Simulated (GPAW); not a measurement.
# Energy-loss spectra of Se at finite momentum

What would EELS show for Se at finite q?

Main program and level: GPAW 26.7.0; DFT, PBE, plane-wave PAW (GPAW data sets), scalar-relativistic, RPA, finite momentum transfer.

## 1. Set-up

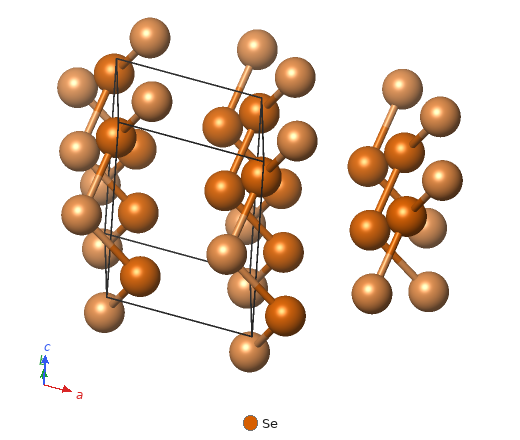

Start, viewed slightly off an axis; selenium orange. 2×2×1 cells are drawn. Some periodic images of atoms are drawn too.

## 2. Ground state

The self-consistent density comes first; it also tells whether there is a gap, which decides the occupations and the need for a Drude term.

This step: DFT, PBE, plane-wave PAW (GPAW data sets), scalar-relativistic, ground state (GPAW 26.7.0).

gs.py reads:

```python
from ase import Atoms
from ase.dft.bandgap import bandgap
from gpaw import GPAW, PW, FermiDirac

atoms = Atoms(['Se', 'Se', 'Se'],
              cell=[[4.355170000000, 0.000000000000, 0.000000000000],
                    [-2.177585000000, 3.771687857800, 0.000000000000],
                    [0.000000000000, 0.000000000000, 4.949450000000]],
              scaled_positions=[[0.783000000000, 0.783000000000, 0.500000000000],
                                [0.000000000000, 0.217000000000, 0.833333333333],
                                [0.217000000000, 0.000000000000, 0.166666666667]],
              pbc=[True, True, True])
atoms.calc = GPAW(mode=PW(450), xc='PBE', kpts={'size': (6, 6, 5), 'gamma': True},
                  occupations=FermiDirac(0.05), maxiter=150, txt='gs.txt')
print('energy (eV)', atoms.get_potential_energy())
print('Fermi level (eV)', atoms.calc.get_fermi_level())
print('valence electrons', atoms.calc.get_number_of_electrons())
print('gap (eV)', bandgap(atoms.calc, output=None)[0])
print('direct gap (eV)', bandgap(atoms.calc, direct=True, output=None)[0])
atoms.calc.write('gs.gpw')
```

On the command line:

```
$ OMP_NUM_THREADS=1 python gs.py
```

Numbers of over 12 decimals in the logs are rounded to 6 here.

The log of the run:

```text
__  _  _
 | _ |_)|_||  |
 |__||  | ||/\| - 26.7.0

Versions:
  Python: 3.12.14
  ASE:    3.29.0
  Numpy:  2.5.5
  Scipy:  1.18.1
  Libxc:  7.0.0

Input parameters:
  mode=PW(ecut=450.000000),
  kpts=MonkhorstPack(size=(6, 6, 5), gamma=True),
  maxiter=150,
  occupations=Occupations(name='fermi-dirac', width=0.05, fixmagmom=False),
  xc=XC(name='PBE')

Diagonalizing LCAO Hamiltonian
Converting LCAO to pw mode

       Se
[...]
|         10 |         6.623 |     0.000 |
|         11 |         7.016 |     0.000 |

Gap: 1.440 eV
Transition (v -> c):
  (s=0, k=51, n=8, [0.50, 0.33, 0.40]) -> (s=0, k=38, n=9, [0.33, 0.33, 0.40])
Direct/indirect transitions are different
Direct gap: 1.460 eV
Transition at: (s=0, k=38, n=8, [0.33, 0.33, 0.40])

--- standard output ---
energy (eV) -10.316338
Fermi level (eV) 5.197966
valence electrons 18.0
gap (eV) 1.440093
direct gap (eV) 1.459575
[key lines of the parts left out:]
Converged in 9 steps
Free energy:     -10.316338
dipole moment: (-8.017607, -13.886902, 0.000055)  # |e|*Ang
```

Elapsed: 16 s, on 1 thread of Arm Neoverse V2, shared host; peak memory 0.17 GiB.

This step gave:

- energy: -10.32 eV
- Fermi energy: 5.198 eV
- gap on the k-mesh: 1.440 eV
- direct gap on the mesh: 1.460 eV
- electrons: 18

There is a gap, 1.44 eV on this mesh (points off the mesh can give less).

## 3. Bands for the response

At the fixed density, many empty bands are solved on the mesh of the response, since the spectrum sums over them.

This step: DFT, PBE, plane-wave PAW (GPAW data sets), scalar-relativistic, bands at fixed density (GPAW 26.7.0).

nscf.py reads:

```python
from ase.dft.bandgap import bandgap
from gpaw import GPAW, FermiDirac

calc = GPAW('gs.gpw').fixed_density(kpts={'size': (12, 12, 12), 'gamma': True}, nbands=54, convergence={'bands': 48},
                                    occupations=FermiDirac(0.001), txt='nscf.txt')
print('gap (eV)', bandgap(calc, output=None)[0])
print('direct gap (eV)', bandgap(calc, direct=True, output=None)[0])
print('top band over the Fermi level (eV)', min(calc.get_eigenvalues(kpt=k)[47] for k in range(len(calc.get_ibz_k_points()))) - calc.get_fermi_level())
calc.write('full.gpw', mode='all')
```

On the command line:

```
$ OMP_NUM_THREADS=1 python nscf.py
```

The log of the run:

```text
Diagonalizing LCAO Hamiltonian
Converting LCAO to pw mode
convergence criteria:
- Maximum integral of absolute [eigenst]ate change: 4e-08 eV^2 / valence electron
maximum number of iterations: 150

SCF iterations
|iter     |      energy | eigst |  dens |
|iter:   1||             | +3.74 |       |
|iter:   2||             | +2.47 |       |
|iter:   3||             | +1.48 |       |
[...]
|iter:  12||             | -6.52 |       |
|iter:  13||             | -7.11 |       |
|iter:  14||             | -7.57c|       |
SCF steps: 14
  __  _  _
 | _ |_)|_||  |
 |__||  | ||/\| - 26.7.0

Versions:
  Python: 3.12.14
  ASE:    3.29.0
  Numpy:  2.5.5
  Scipy:  1.18.1
  Libxc:  7.0.0

Input parameters:
  mode=PW(ecut=450.000000),
  convergence={'bands': 48},
  gpts=array([24, 24, 25]),
  kpts=MonkhorstPack(size=(12, 12, 12), gamma=True),
  maxiter=150,
  nbands=54,
  occupations=Occupations(name='fermi-dirac', width=0.001, fixmagmom=False),
  parallel={},
  xc=XC(name='PBE')

--- standard output ---
gap (eV) 0.962876
direct gap (eV) 1.187398
top band over the Fermi level (eV) 28.130360
```

Run time: 15 min. Hardware: 1 thread; peak memory 1 GiB.

Read-outs, printed or worked out from the files:

* gap on the k-mesh: 0.9629 eV
* direct gap on the mesh: 1.187 eV

## 4. Loss at finite momentum

At finite momentum transfer the loss function −Im 1/ε shows plasmons and single-particle transitions.

This step: DFT, PBE, plane-wave PAW (GPAW data sets), scalar-relativistic, RPA, finite momentum transfer (GPAW 26.7.0).

eels.py reads:

```python
import numpy as np
from gpaw.response.df import DielectricFunction

df = DielectricFunction('full.gpw', frequencies={'type': 'nonlinear', 'domega0': 0.03, 'omega2': 8},
                        ecut=50,
                        eta=0.2,
                        nbands=48,
                        txt='df.txt')
for i, q_c in enumerate([[0.0833333333, 0.0833333333, 0.0000000000], [0.1666666667, 0.1666666667, 0.0000000000], [0.3333333333, 0.3333333333, 0.0000000000], [0.5000000000, 0.5000000000, 0.0000000000]]):
    df.get_eels_spectrum(xc='RPA', q_c=np.array(q_c), filename=f'eels_{i}.csv')
```

On the command line:

```
$ OMP_NUM_THREADS=1 python eels.py
```

The log of the run:

```text
Using integrator: PointIntegrator
NonLinearFrequencyDescriptor(from 0.000 to 47.973 eV, 460 points)
Nonperiodic BCs:  [False False False]
Using integrator: PointIntegrator
NonLinearFrequencyDescriptor(from 0.000 to 47.973 eV, 460 points)
Nonperiodic BCs:  [False False False]

Calculating chi0 body with:
    Ground state adapter containing:
    Number of spins: 1
    Number of kpoints: 1728
    Number of irreducible kpoints: 476
    Number of completely occupied states: 9
    Number of partially occupied states: 9

    Linear response parametrization:
    q_c: [0.0833333333, 0.0833333333, 0.0]
    Number of frequency points: 460
    Planewave cutoff: 50.0
    Number of bands: 48
    Number of planewaves: 67
    Broadening (eta): 0.2

Integrating chi0 body.

Symmetries of q_c:
    Direct symmetries (Uq -> q): 2
    Indirect symmetries (TUq -> q): 0
In total 2 allowed symmetries.

876 groups of equivalent kpoints. 49.305556% reduction.

Integral kind: spectral function
```

Run time: 4.1 min. Hardware: 1 thread; peak memory 0.34 GiB.

This step gave:

- centre of weight of the strongest loss peak in the window: 20.35 eV

The loss function −Im 1/ε(q,E) has structure finer than the step of the table below, so its rows give means over 2 eV, whole bins alone (the curve runs from 0 to 28.0 eV). Peaks (eV: height): q = 0.24 Å⁻¹ 20.4: 1.73; q = 0.48 Å⁻¹ 22.0: 1.62; q = 0.96 Å⁻¹ 23.7: 1.26.

The momentum lies along (0.50, 0.87, 0.00); shown as far as the bands summed reach, 28 eV. Loss function −Im 1/ε(q,E) against energy loss; means over each step:

| energy loss (eV) | q = 0.24 Å⁻¹ | q = 0.48 Å⁻¹ | q = 0.96 Å⁻¹ | q = 1.44 Å⁻¹ |
| --- | --- | --- | --- | --- |
| 2 | 0.0432 | 0.0353 | 0.0181 | 0.0118 |
| 4 | 0.165 | 0.146 | 0.0890 | 0.0575 |
| 6 | 0.298 | 0.251 | 0.135 | 0.0638 |
| 8 | 0.211 | 0.200 | 0.162 | 0.135 |
| 10 | 0.243 | 0.239 | 0.255 | 0.232 |
| 12 | 0.351 | 0.348 | 0.330 | 0.253 |
| 14 | 0.590 | 0.548 | 0.465 | 0.312 |
| 16 | 1.05 | 0.913 | 0.631 | 0.403 |
| 18 | 1.44 | 1.28 | 0.829 | 0.493 |
| 20 | 1.63 | 1.51 | 1.00 | 0.561 |
| 22 | 1.60 | 1.57 | 1.16 | 0.674 |
| 24 | 1.18 | 1.24 | 1.23 | 0.784 |
| 26 | 0.813 | 0.877 | 1.07 | 0.870 |

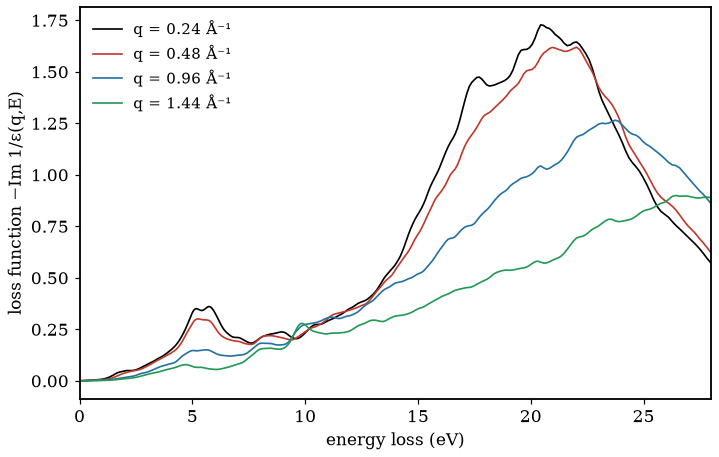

Loss function −Im 1/ε(q,E) against energy loss.

## 5. What came out

```
centre of weight of the strongest loss peak in the window (loss at finite momentum, q = 0.24 per Å) : 20.4 eV
```

What this shows: At q = 0.24 Å⁻¹ the loss function has distinct maxima near 5.7 eV and 20.5 eV. Heights and fine structure depend on the k-mesh and the broadening typed. The window ends at 28 eV, and stronger loss can lie above it. Excitons are missing, and the PBE gap sets the onset of loss too low as a rule. Besides steps told in other documents, this task had 1 run with a known fault of program or setting; those not told in a step above aren't shown.

[Machine, clock and banner lines and Python warnings are left out of the logs.]

[Logs are printed without paths, hosts, clocks, repeated set-up lines and the standing remarks that a program may print on its own settings, such as how far it seeks lower states.]

[Hosts, paths, dates, database ids (printed as entryN), source tags and the programs' standing remarks are cut or masked in the printed files.]
